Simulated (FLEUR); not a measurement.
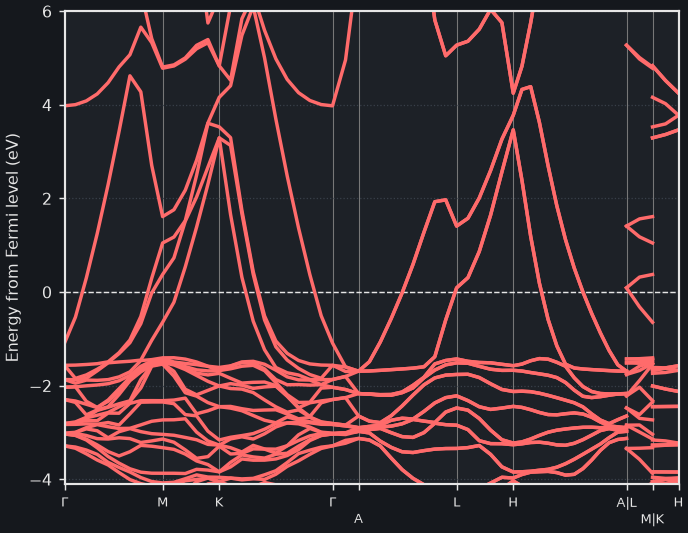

Band structure. Energies are counted from the Fermi level.

> Which Bravais lattice do the labels of the path belong to?

A hexagonal (primitive) lattice: the path Γ–M–K–Γ–A–L–H–A|L–M|K–H runs through the special points of its Brillouin zone.

System: Cu, space group P6_3/mmc (No. 194), 4 atoms in the cell; a = 2.531 Å, c = 8.262 Å (hexagonal axes).

Computed with FLEUR MaX-R8.1 (later development tree): PBEsol, all-electron, no spin polarisation, no spin-orbit coupling, 12×12×4 k mesh, Fermi-Dirac smearing of 0.05 eV.

> Metal, semiconductor or insulator?

A metal: 4 bands cross the Fermi level along this path.

> Which levels at L lie nearest to the Fermi level?

At L the nearest levels lie 1.43 eV below and 0.09 eV above the Fermi level.

This isn't the form of Cu at room conditions, which is fcc. Bands are joined in order of energy, so crossings between the computed points show as kinks or gaps.

Cost: the PBEsol band structure behind this (4 atoms in its input) needed 2.8 min on one thread of Arm Neoverse V1. Launch command: `inpgen -f crystal.txt -profile fastHighL; fleur_MPI; fleur_MPI (bands)`. The host was shared, so the time is rough.
